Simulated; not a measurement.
# Charge states of Ge_Ga in GaP

Ge on a Ga site (Ge_Ga) in GaP (F4̄3m), in a supercell of 54 atoms. The total energies were computed with r²SCAN. Formation energies are given with chemical potentials of the pure elements. For Ga that is the Ga-rich limit. Other conditions shift all charge states alike, by an amount that depends on the compounds of Ge too. Each straight piece belongs to one charge state, whose charge is the slope; dots mark the transition levels.

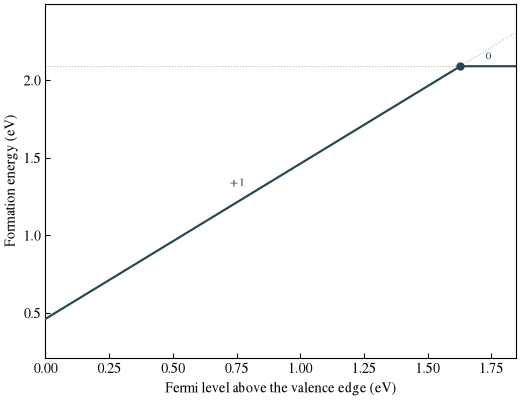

From the valence edge to the conduction edge the lowest charge state goes +1 → 0. The transition level is ε(+1/0) = 1.63 eV, counted from the valence edge.

Charge states from +1 to −1 were run. In charge state −1 carriers would sit in a band of the host, so it is left out. The corrections for finite cell size reach 0.18 eV. The gap is 1.85 eV in r²SCAN, as a rule still less than the measured one. The chemical potential of Ge is that of the pure element; where a compound with the host's elements holds it more firmly, the true limit is lower, which raises all these energies alike and leaves the levels alone.

Measured cost of this study's runs, whether or not they are used above, all on 4 threads of Arm Neoverse V1, shared host:

| run | level | formula | atoms | charge | k-mesh | cutoff | runs | wall time |
| --- | --- | --- | --- | --- | --- | --- | --- | --- |
| relaxation of atoms | r2SCAN | Ga26GeP27 | 54 | -1 | 2×2×2 | 500 eV | 1 | 11 min |
| relaxation of atoms | r2SCAN, spin-polarised | Ga26GeP27 | 54 | 0 | 2×2×2 | 500 eV | 1 | 25 min |
| relaxation of atoms | r2SCAN | Ga26GeP27 | 54 | +1 | 2×2×2 | 500 eV | 1 | 8 min |
| relaxation of atoms | r2SCAN, spin-polarised | Ga26GeP27 | 54 | -1 | 2×2×2 | 500 eV | 1 | 25 min |
| relaxation of atoms | r2SCAN | GaP | 2 | 0 | 6×6×6 | 500 eV | 1 | 2.6 s |
| SCF, from a saved state | r2SCAN | Ga26GeP27 | 54 | -1 | 2×2×2 | 500 eV | 1 | 1.9 min |
| SCF, from a saved state | r2SCAN, spin-polarised | Ga26GeP27 | 54 | 0 | 2×2×2 | 500 eV | 3 | 6.8 to 7.2 min each |
| SCF and fields at the nuclei, from a saved state | r2SCAN, spin-polarised | Ga26GeP27 | 54 | 0 | 2×2×2 | 500 eV | 1 | 3.4 min |
| SCF, from a saved state | r2SCAN | Ga26GeP27 | 54 | +1 | 2×2×2 | 500 eV | 1 | 1.8 min |
| SCF and fields at the nuclei, from a saved state | r2SCAN, spin-polarised | Ga26GeP27 | 54 | -1 | 2×2×2 | 500 eV | 1 | 3.4 min |
| SCF and bands | r2SCAN | GaP | 2 | 0 | 6×6×6 | 500 eV | 1 | 3.9 s |
| place-levels (post-processing) | r2SCAN | Ga26GeP27 | 54 | 0 | – | – | 1 | 0.47 s |

Each time is that of one step. Some steps read the files of earlier runs, which need not all be listed here.
